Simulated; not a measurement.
**GaN (P6_3mc): La_Ga, q = +1**

Wanted: the geometry of La_Ga at charge +1 in GaN (P6_3mc), and the states that it brings. We take a cell of 72 host atoms with 1 Ga taken out and 1 La put in.

Calculated with an electronic-structure code; plane-wave PAW DFT, r2SCAN; relaxation and single points of a defect supercell at fixed charge in a uniform background.

### Step 1. The starting structure

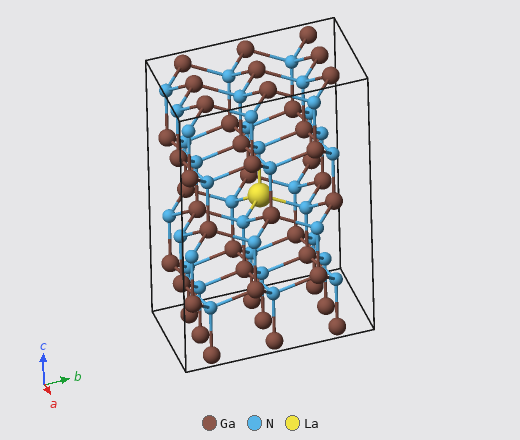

The starting structure, seen slightly off an axis (gallium brown, nitrogen blue, lanthanum yellow). Some periodic images of atoms are drawn too.

The cell holds 72 atoms: 35 Ga, 36 N and 1 La. Cell: a = 9.550 Å, b = 9.550 Å, c = 10.368 Å, α = 90.0°, β = 90.0°, γ = 120.0°. It derives from GaN (space group P6_3mc). Nearest the centre at fractional (0.444, 0.556, 0.500): La34 at 0.00 Å, N11 at 1.95 Å, N43 at 1.95 Å, N35 at 1.95 Å, N40 at 1.95 Å, Ga9 at 3.18 Å, Ga13 at 3.18 Å, Ga41 at 3.18 Å. The cell carries charge +1.

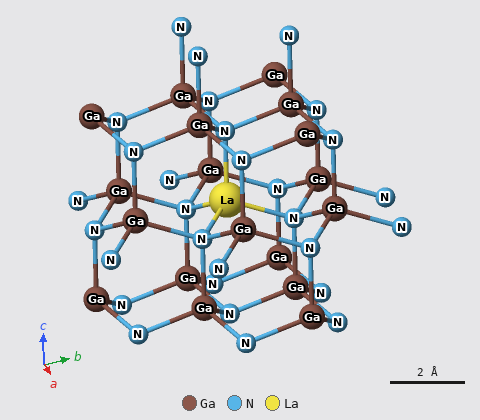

The atoms within 5 Å of the centre.

As a file:

```xyz
72
Lattice="9.5498 0.0000 0.0000 -4.7749 8.2704 0.0000 0.0000 0.0000 10.3677" Properties=species:S:1:pos:R:3 pbc="T T T"
Ga    1.5916    0.9189    2.5873
Ga    0.0000    1.8379    5.1792
N     1.5916    0.9189    4.5405
N     0.0000    1.8379    1.9486
Ga    1.5916    0.9189    7.7711
Ga    0.0000    1.8379   10.3630
N     1.5916    0.9189    9.7243
N     0.0000    1.8379    7.1324
Ga    0.0000    3.6757    2.5873
Ga   -1.5916    4.5947    5.1792
N     0.0000    3.6757    4.5405
N    -1.5916    4.5947    1.9486
Ga    0.0000    3.6757    7.7711
Ga   -1.5916    4.5947   10.3630
N     0.0000    3.6757    9.7243
N    -1.5916    4.5947    7.1324
Ga   -1.5916    6.4325    2.5873
Ga   -3.1833    7.3515    5.1792
N    -1.5916    6.4325    4.5405
N    -3.1833    7.3515    1.9486
Ga   -1.5916    6.4325    7.7711
Ga   -3.1833    7.3515   10.3630
N    -1.5916    6.4325    9.7243
N    -3.1833    7.3515    7.1324
Ga    4.7749    0.9189    2.5873
Ga    3.1833    1.8379    5.1792
N     4.7749    0.9189    4.5405
N     3.1833    1.8379    1.9486
Ga    4.7749    0.9189    7.7711
Ga    3.1833    1.8379   10.3630
N     4.7749    0.9189    9.7243
N     3.1833    1.8379    7.1324
Ga    3.1833    3.6757    2.5873
La    1.5916    4.5947    5.1792
N     3.1833    3.6757    4.5405
N     1.5916    4.5947    1.9486
Ga    3.1833    3.6757    7.7711
Ga    1.5916    4.5947   10.3630
N     3.1833    3.6757    9.7243
N     1.5916    4.5947    7.1324
Ga    1.5916    6.4325    2.5873
Ga    0.0000    7.3515    5.1792
N     1.5916    6.4325    4.5405
N     0.0000    7.3515    1.9486
Ga    1.5916    6.4325    7.7711
Ga    0.0000    7.3515   10.3630
N     1.5916    6.4325    9.7243
N     0.0000    7.3515    7.1324
Ga    7.9582    0.9189    2.5873
Ga    6.3665    1.8379    5.1792
N     7.9582    0.9189    4.5405
N     6.3665    1.8379    1.9486
Ga    7.9582    0.9189    7.7711
Ga    6.3665    1.8379   10.3630
N     7.9582    0.9189    9.7243
N     6.3665    1.8379    7.1324
Ga    6.3665    3.6757    2.5873
Ga    4.7749    4.5947    5.1792
N     6.3665    3.6757    4.5405
N     4.7749    4.5947    1.9486
Ga    6.3665    3.6757    7.7711
Ga    4.7749    4.5947   10.3630
N     6.3665    3.6757    9.7243
N     4.7749    4.5947    7.1324
Ga    4.7749    6.4325    2.5873
Ga    3.1833    7.3515    5.1792
N     4.7749    6.4325    4.5405
N     3.1833    7.3515    1.9486
Ga    4.7749    6.4325    7.7711
Ga    3.1833    7.3515   10.3630
N     4.7749    6.4325    9.7243
N     3.1833    7.3515    7.1324
```

The host's dielectric constants go in as inputs: (5.83, 5.83, 6.02) for the electrons alone, (10.10, 10.10, 11.19) with the ions, computed on the host (DFPT, PBEsol, on the r2SCAN cell), and a cell off the functional's own equilibrium shifts the ionic part.

The cell's shortest repeat is 9.5 Å.

The run is spin-polarised, with the moment locked to 1 μB.

### Step 2. Relaxing the atoms, r2SCAN

Each atom starts 0.05 Å or so off its site in a random direction: a symmetric start keeps its symmetry, and would miss off-centre moves and Jahn–Teller distortions. Forces are taken at one point at (¼, ¼, ¼). The cell holds 1 electron fewer than the neutral one, with a uniform background that keeps it neutral on the whole. The electron count is odd, so at least one spin is unpaired; this run locks the moment at 1 μB.

Input file qp1_M1.relax/input.yaml:

```yaml
crystal:
  lattice:
    - [3.18327254, 0.0, 0.0]
    - [-1.59163627, 2.75679489, 0.0]
    - [0.0, 0.0, 5.18383161]
  atoms:
    - { symbol: Ga, position: [0.66666667, 0.33333333, 0.49910624] }
    - { symbol: Ga, position: [0.33333333, 0.66666667, 0.99910624] }
    - { symbol: "N", position: [0.66666667, 0.33333333, 0.87589376] }
    - { symbol: "N", position: [0.33333333, 0.66666667, 0.37589376] }
  supercell: [3, 3, 2]
  defects: [{ substitution: { at: 33, symbol: La } }]
total_charge: 1
basis:
  ecutwfc: 500
  xc_grid: 2
hamiltonian:
  xc: r2scan
  pseudopotentials: { kind: paw, paw: { folder: soft_1 } }
kpoints:
  mp_grid: { grid: [1, 1, 1], shift: [0.25, 0.25, 0.25] }
magnetization:
  spin_polarized: true
  initial_magnetization: 1
  spin_locking: { lock_magnetization: hard }
scf:
  occupations: { method: fixed }
  max_iter: 100
output:
  forces: true
  charged_corrections: { epsilon: [5.83, 5.83, 6.02], static_epsilon: [10.1, 10.1, 11.19] }
relax:
  f_tol: 0.02
  max_steps: 80
  random_displacement: { amplitude: 0.05, seed: 7900 }
checkpoint:
  write: "../qp1_M1.relax.run"
  compress: false
  write_wavefunctions: true
  write_every: 100000
```

On the command line:

```
> dft run input.yaml --threads 4 --pin off --max-ram 15073MiB --backend cpu --events-out ev --progress --plain --runs-dir out
```

Numbers of over 12 decimals in the logs are rounded to 6 here.

The log of the run:

```text
[... repeated set-up lines and file paths are left out, and long positions are rounded to six places ...]
Warning: This run holds its total moment fixed (magnetization.spin_locking.lock_magnetization: hard) and mixes its density by anderson or broyden (scf.mixing.algorithm, typed or taken by auto). [...]
Engine: dft, aarch64-unknown-linux-gnu
Pseudopotentials: kind: paw
Pseudopotential: Ga, paw, valence charge 13, recommended cutoff 500 eV (meta_gga), soft_1/Ga.paw
Pseudopotential: N, paw, valence charge 5, recommended cutoff 500 eV (meta_gga), soft_1/N.paw
Pseudopotential: La, paw, valence charge 11, recommended cutoff 500 eV (meta_gga), soft_1/La.paw
Functional definition: r2SCAN
  parameter k0 = 0.174
  parameter k1 = 0.065
  parameter a1 = 4.9479
  exchange = r2scan_x(k0 = k0, k1 = k1, a1 = a1)
  correlation = r2scan_c
Crystal: 72 atoms, lattice volume = 818.845 Å³
Basis set: ecut = 500 eV, 20899 PW (Γ), exchange–correlation on 144×144×160 points (8 copies of the dense FFT grid, shifted against one another)
Bands: 395, of which v1, the nominal top of the filled ones, is band 323 counted from 1 (322 counted from 0)
Symmetry: 1 space group operations
k-points: 1
Non-local potential: Ga, projectors of the file, l = 0: 2, l = 1: 2, l = 2: 3, l = 3: 1
Non-local potential: N, projectors of the file, l = 0: 2, l = 1: 2, l = 2: 1
Non-local potential: La, projectors of the file, l = 0: 3, l = 1: 2, l = 2: 2, l = 3: 3
PAW form: soft (Blöchl's): semilocal exchange-correlation on the pseudo side does not see the compensation charge
PAW frozen core: Ga, regenerated for the run's functional (the file was generated under x = pbe(κ = 0.804, μ = 0.219515), c = pbe(β = 0.066725))
PAW frozen core: N, regenerated for the run's functional (the file was generated under x = pbe(κ = 0.804, μ = 0.219515), c = pbe(β = 0.066725))
PAW frozen core: La, regenerated for the run's functional (the file was generated under x = pbe(κ = 0.804, μ = 0.219515), c = pbe(β = 0.066725))
PAW one-centre angular grid: Ga, 590 points (default); XC on 160 Gauss nodes
PAW one-centre angular grid: N, 302 points (default); XC on 160 Gauss nodes
PAW one-centre angular grid: La, 974 points (default); XC on 160 Gauss nodes
Initial density: superposition of atomic densities (chi_scale 0.1, normalization cell, long waves kept (reshape's long-wave potential 0.16 eV rms))
Starting moments: Σ|m| = 1 μB on 72 of 72 sites
Initial wavefunctions: pseudopotential atomic-orbital guess
Functional: x = r2scan, c = r2scan; τ floored in thin density (d = 2e-4 eV/Å³)
SCF iter   1: F=—  HF=-152853.425036 eV  |F-HF|=—  |Δ(HF+E_count)|=         —  Δρ=6.12e-2 (↑6.07e-2 ↓6.12e-2)  dr2=1.20e2  dr2_τ=2.80e0  dr2_m=3.65e-2  M=1.000 μB ∫|m|=1.039 μB  β_m=1.20  ethr=3.10e-3  ⟨swp⟩=4.0  Hψ=2264  notcnv=0  defer=130
preconditioner: auto → Resta (q_TF=auto, 2.622 Å⁻¹)  ε∞=4.7  [insulator: Δε(μ)=0.050 eV  Ē_g=17.133 eV  n_scr=236 (ndim 8)  ℏωp=32.9 eV  f_vac=0.000  ε∞_Penn≈4.7]
spin=Collinear: Resta preconditioning applied to the charge; magnetization (m = ρ↑ − ρ↓) channel mixes plain (no charge-response kernel on spin).
SCF iter   2: F=—  HF=-152832.689262 eV  |F-HF|=—  |Δ(HF+E_count)|=    2.07e1  Δρ=3.94e-2 (↑3.94e-2 ↓3.89e-2)  dr2=4.63e1  dr2_τ=1.32e-1  dr2_m=2.09e-3  M=1.000 μB ∫|m|=1.213 μB  β_m=1.20  ethr=3.10e-3  ⟨swp⟩=3.0  Hψ=1523  notcnv=0  defer=139  κ⁻¹=1.0e0(r=1)
SCF iter   3: F=—  HF=-152827.576144 eV  |F-HF|=—  |Δ(HF+E_count)|=    5.11e0  Δρ=1.86e-2 (↑1.64e-2 ↓1.86e-2)  dr2=5.73e0  dr2_τ=6.21e-2  dr2_m=1.24e-1  M=1.000 μB ∫|m|=1.363 μB  β_m=1.20  ethr=3.10e-3  ⟨swp⟩=3.0  Hψ=1859  notcnv=0  defer=137  κ⁻¹=8.1e-2(r=2)
SCF iter   4: F=—  HF=-152827.546377 eV  |F-HF|=—  |Δ(HF+E_count)|=   2.98e-2  Δρ=1.21e-2 (↑1.19e-2 ↓1.21e-2)  dr2=2.89e0  dr2_τ=2.14e-2  dr2_m=5.28e-3  M=1.000 μB ∫|m|=1.199 μB  β_m=1.20  ethr=8.88e-4  ⟨swp⟩=2.0  Hψ=1188  notcnv=0  defer=141  κ⁻¹=1.3e-2(r=3)
SCF iter   5: F=—  HF=-152827.430210 eV  |F-HF|=—  |Δ(HF+E_count)|=   1.16e-1  Δρ=4.17e-3 (↑4.03e-3 ↓4.17e-3)  dr2=4.22e-1  dr2_τ=4.00e-3  dr2_m=3.15e-3  M=1.000 μB ∫|m|=1.189 μB  β_m=1.20  ethr=4.48e-4  ⟨swp⟩=2.5  Hψ=1311  notcnv=0  defer=141  κ⁻¹=2.6e-3(r=4)
SCF iter   6: F=—  HF=-152827.458514 eV  |F-HF|=—  |Δ(HF+E_count)|=   2.83e-2  Δρ=2.36e-3 (↑2.14e-3 ↓2.36e-3)  dr2=1.05e-1  dr2_τ=9.97e-4  dr2_m=2.78e-3  M=1.000 μB ∫|m|=1.150 μB  β_m=1.20  ethr=6.54e-5  ⟨swp⟩=2.0  Hψ=1511  notcnv=0  defer=141  κ⁻¹=1.1e-3(r=5)
SCF iter   7: F=—  HF=-152827.493210 eV  |F-HF|=—  |Δ(HF+E_count)|=   3.47e-2  Δρ=1.51e-3 (↑1.35e-3 ↓1.51e-3)  dr2=3.47e-2  dr2_τ=2.34e-4  dr2_m=1.15e-3  M=1.000 μB ∫|m|=1.127 μB  β_m=1.20  ethr=1.62e-5  ⟨swp⟩=3.0  Hψ=1309  notcnv=0  defer=141  κ⁻¹=1.4e-4(r=6)
SCF iter   8: F=—  HF=-152827.504005 eV  |F-HF|=—  |Δ(HF+E_count)|=   1.08e-2  Δρ=1.08e-3 (↑8.74e-4 ↓1.08e-3)  dr2=1.60e-2  dr2_τ=7.93e-5  dr2_m=2.54e-4  M=1.000 μB ∫|m|=1.129 μB  β_m=1.20  ethr=5.37e-6  ⟨swp⟩=2.5  Hψ=1308  notcnv=0  defer=141  κ⁻¹=6.7e-5(r=7)
SCF iter   9: F=—  HF=-152827.507130 eV  |F-HF|=—  |Δ(HF+E_count)|=   3.13e-3  Δρ=5.95e-4 (↑5.67e-4 ↓5.95e-4)  dr2=5.65e-3  dr2_τ=3.13e-5  dr2_m=1.01e-4  M=1.000 μB ∫|m|=1.130 μB  β_m=1.20  ethr=2.48e-6  ⟨swp⟩=2.0  Hψ=1307  notcnv=0  defer=141  κ⁻¹=1.6e-5(r=8)
SCF iter  10: F=—  HF=-152827.508507 eV  |F-HF|=—  |Δ(HF+E_count)|=   1.38e-3  Δρ=3.11e-4 (↑2.48e-4 ↓3.11e-4)  dr2=1.28e-3  dr2_τ=1.27e-5  dr2_m=1.17e-4  M=1.000 μB ∫|m|=1.132 μB  β_m=1.20  ethr=8.76e-7  ⟨swp⟩=3.0  Hψ=1442  notcnv=0  defer=141  κ⁻¹=7.8e-6(r=8)
SCF iter  11: F=—  HF=-152827.508853 eV  |F-HF|=—  |Δ(HF+E_count)|=   3.46e-4  Δρ=2.64e-4 (↑1.70e-4 ↓2.64e-4)  dr2=8.26e-4  dr2_τ=8.20e-6  dr2_m=7.15e-5  M=1.000 μB ∫|m|=1.133 μB  β_m=1.20  ethr=1.98e-7  ⟨swp⟩=2.5  Hψ=1305  notcnv=0  defer=141  κ⁻¹=7.3e-5(r=8)
SCF iter  12: F=—  HF=-152827.509028 eV  |F-HF|=—  |Δ(HF+E_count)|=   1.75e-4  Δρ=1.69e-4 (↑1.06e-4 ↓1.69e-4)  dr2=3.60e-4  dr2_τ=3.42e-6  dr2_m=2.68e-5  M=1.000 μB ∫|m|=1.132 μB  β_m=1.20  ethr=1.28e-7  ⟨swp⟩=2.5  Hψ=1616  notcnv=0  defer=141  κ⁻¹=3.3e-5(r=8)
SCF iter  13: F=—  HF=-152827.509071 eV  |F-HF|=—  |Δ(HF+E_count)|=   4.35e-5  Δρ=9.36e-5 (↑5.58e-5 ↓9.36e-5)  dr2=1.03e-4  dr2_τ=9.76e-7  dr2_m=7.92e-6  M=1.000 μB ∫|m|=1.131 μB  β_m=1.20  ethr=5.58e-8  ⟨swp⟩=2.0  Hψ=1303  notcnv=0  defer=141  κ⁻¹=1.2e-4(r=8)
SCF iter  14: F=—  HF=-152827.509086 eV  |F-HF|=—  |Δ(HF+E_count)|=   1.53e-5  Δρ=6.12e-5 (↑3.23e-5 ↓6.12e-5)  dr2=3.53e-5  dr2_τ=4.42e-7  dr2_m=4.43e-6  M=1.000 μB ∫|m|=1.131 μB  β_m=1.20  ethr=1.60e-8  ⟨swp⟩=3.0  Hψ=1306  notcnv=0  defer=141  κ⁻¹=1.2e-4(r=8)
[...]
relax step   6: F+E_penalty+E_count = -152835.17512730 eV  Δ(F+E_penalty+E_count) = -6.196e-3 eV  max|allowed force component| = 6.463e-2 eV/Å  Δτ_max = 0.0195 Å  (9 SCF iters, dr2 threshold 3.71e-6 eV, accepted)
relax step   7: F+E_penalty+E_count = -152835.15239276 eV  Δ(F+E_penalty+E_count) = +2.273e-2 eV  max|allowed force component| = 5.059e-1 eV/Å  Δτ_max = 0.1447 Å  (13 SCF iters, dr2 threshold 4.43e-7 eV, rejected (line search))
relax step   8: F+E_penalty+E_count = -152835.18027291 eV  Δ(F+E_penalty+E_count) = -5.146e-3 eV  max|allowed force component| = 3.992e-2 eV/Å  Δτ_max = 0.0415 Å  (14 SCF iters, accepted)
relax step   9: F+E_penalty+E_count = -152835.18138326 eV  Δ(F+E_penalty+E_count) = -1.110e-3 eV  max|allowed force component| = 5.201e-2 eV/Å  Δτ_max = 0.0458 Å  (12 SCF iters, accepted)
relax step  10: F+E_penalty+E_count = -152835.18197927 eV  Δ(F+E_penalty+E_count) = -5.960e-4 eV  max|allowed force component| = 1.429e-2 eV/Å  Δτ_max = 0.0073 Å  (9 SCF iters, dr2 threshold 1.03e-6 eV, accepted)
iter 1 solved again at ethr=8.46e-12 eV; its pass at ethr=3.10e-3 eV (dr2=5.45e-8 eV) is discarded
SCF iter   1: F=—  HF=-152835.181979 eV  |F-HF|=—  |Δ(HF+E_count)|=         —  Δρ=1.93e-6 (↑1.34e-6 ↓1.93e-6)  dr2=5.46e-8  dr2_τ=8.03e-10  dr2_m=3.50e-9  M=1.000 μB ∫|m|=1.208 μB  β_m=1.20  ethr=8.46e-12  ⟨swp⟩=1.0  Hψ=1998  notcnv=0  defer=132
SCF iter   2: F=-152835.181979 eV  HF=-152835.181979 eV  |F-HF|=5.95e-8  |Δ(HF+E_count)|=   6.25e-8  Δρ=1.18e-6 (↑1.06e-6 ↓1.18e-6)  dr2=2.60e-8  dr2_τ=2.29e-10  dr2_m=2.26e-10  M=1.000 μB ∫|m|=1.208 μB  ethr=8.46e-12  ⟨swp⟩=1.5  Hψ=2101  notcnv=0
SCF 11 converged in 2 iterations: F = -152835.181979 eV  dr2 = 2.60e-8
relax step  11: F+E_penalty+E_count = -152835.18197929 eV  Δ(F+E_penalty+E_count) = -2.197e-8 eV  max|allowed force component| = 1.433e-2 eV/Å  Δτ_max = 0.0000 Å  (2 SCF iters, accepted)
NSCF: frozen V_eff on 1 k-points
the band table was solved once a step of the walk had ended and its energy, with any forces and stress, was formed, with the checks that follow a solve (3007 applications of the Hamiltonian). They found nothing against the state; [...]
iter 1 solved again at ethr=4.03e-12 eV; its pass at ethr=3.10e-3 eV (dr2=2.60e-8 eV) is discarded
SCF iter   1: F=—  HF=-152835.181979 eV  |F-HF|=—  |Δ(HF+E_count)|=         —  Δρ=1.18e-6 (↑1.06e-6 ↓1.18e-6)  dr2=2.60e-8  dr2_τ=2.29e-10  dr2_m=2.27e-10  M=1.000 μB ∫|m|=1.208 μB  β_m=1.20  ethr=4.03e-12  ⟨swp⟩=2.0  Hψ=2581  notcnv=0
SCF iter   2: F=-152835.181979 eV  HF=-152835.181979 eV  |F-HF|=3.74e-8  |Δ(HF+E_count)|=   3.37e-8  Δρ=8.47e-7 (↑8.47e-7 ↓8.22e-7)  dr2=1.09e-8  dr2_τ=1.37e-10  dr2_m=7.02e-11  M=1.000 μB ∫|m|=1.208 μB  ethr=4.03e-12  ⟨swp⟩=3.0  Hψ=1766  notcnv=0
SCF 12 converged in 2 iterations: F = -152835.181979 eV  dr2 = 1.09e-8
NSCF: frozen V_eff on 1 k-points
the band table was solved once a step of the walk had ended and its energy, with any forces and stress, was formed, with the checks that follow a solve (2192 applications of the Hamiltonian). They found nothing against the state; [...]
SCF converged after 2 iterations
Stability not checked: this state was not tested for a lower state beside it, because the mixer in use, unlike msr1, does not test its closes by its own steps (another_mixer; see scf.mixing.algorithm and scf.lower_state_search)
Magnetization: 1.0000 μB (323.0000 up, 322.0000 down)
Absolute magnetization: 1.2110 μB (∫|ρ↑−ρ↓|, with the PAW one-centre terms)
Spin contamination: 0.0054 ħ² per cell (⟨S²⟩ above its minimum at these occupations)
Per-site moments (μB) at R_I (Å): [(-5.508049389537164e-5, 0.798353), (0.00166647, 0.786568), (0.00116993, 0.801247), [... 69 left out ...]
Free energy (F): -152835.181979 eV
Harris-Foulkes:  -152835.181979 eV  (|F-HF|=3.74e-8)
Internal energy: -152835.181979 eV  (E = F + TS)
E sigma→0 (E₀):  -152835.181979 eV
Fermi energy:    9.538292 (↑ 9.496428, ↓ 9.538292) eV
--- Per-component energies (eV) ---
  E_band       = -371.646308
  E_kinetic    = 8744.061211
  E_local      = -50266.110887  (includes V_loc(G=0)·N_el)
  E_nonlocal   = -1734.313769
  E_hartree    = 31832.342359
  E_xc         = -4249.236056
  E_vxc        = -5142.003795  (∫ρ·V_xc dr)
  E_paw        = -80518.374135  (= ΣΔE_a)
  E_vpaw       = -15917.751777  (= ΣTr[D̂ρ^β])
  E_aug_tail   = 0.000859  (compensation charges beyond the density's cutoff)
  E_vtau       = 279.787215  (kinetic-family band-sum trace: ∫τ·v_τ [+ j·A + Jᵃ·Aᵃ] dr)
  E_ewald      = -56619.698165
  E_core_change = -23.853397  (= ΣΔE_core)
  E_smearing   = -0.000000  (= −TS)
  E_closure    = -0.000000  (closes the sum)
  E_deformation_potential = 18.569232  (in the stress; not in F)
  Σ components = -152835.181979   (vs F -152835.181979, Δ=0.00e0)
--- Forces (eV/Å), atoms counted from 1 ---
  atom   1  Ga    -0.00032388     0.00050217     0.00120672
  atom   2  Ga     0.00343119     0.01436368    -0.00211940
  [... 6 atoms left out ...]
  atom   9  Ga    -0.00110772     0.00135724     0.00619925
  [... 1 atom left out ...]
  atom  11  N     -0.00380436    -0.00162049    -0.00130683
  [... 1 atom left out ...]
  atom  13  Ga     0.00296401    -0.00109621    -0.00305677
  [... 19 atoms left out ...]
  atom  33  Ga    -0.00007250     0.00160202     0.00210487
  atom  34  La    -0.01135237     0.00633093     0.00327710
  atom  35  N      0.00148341    -0.00250551     0.00228594
  [... 4 atoms left out ...]
  atom  40  N      0.00298799    -0.00676437     0.00055792
  atom  41  Ga     0.00402655    -0.00171954    -0.00845376
  [... 1 atom left out ...]
  atom  43  N      0.00421456    -0.00654524    -0.00124814
  [... 1 atom left out ...]
  atom  45  Ga    -0.00120560     0.00124840     0.00172327
  [... 27 atoms left out ...]
  max |Σ_I F_I| component: 6.39e-3 eV/Å
--- Charged-cell corrections in eV (Makov–Payne, q = +1.000 e, ε = [10.100, 10.100, 11.190]) ---
  F (periodic)     = -152835.181979  (uncorrected; the corrections below are reported, never added to it)
  E_corr1          = +0.209877  (monopole, q²α_M/2ε̄L, of the cell on which ε is isotropic)
  F Makov-Payne    = -152834.972102  (F + E_corr1; no measured alignment; for a localised charge, not one spread in a band: unchecked)
  no potential alignment in this run, which stands beside a crystal: run the host's input off dft write-host-input, and read the two finished runs by dft place-levels (neither reads a slab, a wire or a sheet, whose cell leaves a vacuum)
--- Band table (eV) ---
  k-point 0 ↑: bands = ["-21.4761", "-7.5839", "-7.1919", "-6.9574", [... 387 left out ...] "18.6455", "18.6753", "18.7208", "18.7585"]
  k-point 0 ↓: bands = ["-21.4169", "-7.2993", "-7.0833", "-6.8969", [... 387 left out ...] "18.6557", "18.6875", "18.7346", "18.7662"]
--- Relaxed structure (11 steps of the walk, 10 accepted, 0 SCFs on fresh bases) ---
  F+E_penalty+E_count = -152835.18197929 eV   max|allowed force component| = 1.433e-2 eV/Å
  atoms:
    - { symbol: Ga, position: [0.222438, 0.111165, 0.248714] }
    - { symbol: Ga, position: [0.104622, 0.218210, 0.501110] }
    [... 6 atoms left out ...]
    - { symbol: Ga, position: [0.214771, 0.441240, 0.243065] }
    [... 1 atom left out ...]
    - { symbol: N, position: [0.190125, 0.431522, 0.428835] }
    [... 1 atom left out ...]
    - { symbol: Ga, position: [0.219396, 0.444550, 0.757364] }
    [... 19 atoms left out ...]
    - { symbol: Ga, position: [0.562538, 0.438318, 0.237073] }
    - { symbol: La, position: [0.453350, 0.545481, 0.490025] }
    - { symbol: N, position: [0.583741, 0.417402, 0.422587] }
    [... 4 atoms left out ...]
    - { symbol: N, position: [0.443697, 0.557140, 0.712020] }
    - { symbol: Ga, position: [0.559131, 0.785551, 0.243559] }
    [... 1 atom left out ...]
    - { symbol: N, position: [0.568368, 0.809011, 0.429187] }
    [... 1 atom left out ...]
    - { symbol: Ga, position: [0.556241, 0.781341, 0.757283] }
    [... 27 atoms left out ...]
```

Elapsed: 16 min, on 4 threads of Arm Neoverse V1, shared host; peak memory 5 GiB.

(Part 1 of 2 ends here.)

[Logs are printed without paths, hosts, clocks, repeated set-up lines and the standing remarks that a program may print on its own settings, such as how far it seeks lower states.]

[Hosts, paths, dates, database ids (printed as entryN), source tags and the programs' standing remarks are cut or masked in the printed files.]

[A defect's name tells the site on which it was built; relaxed atoms can leave that site.]

[For some hosts the program warned that the k-mesh of the response run may be too coarse for force constants and the static dielectric constant; such warnings are not shown here.]
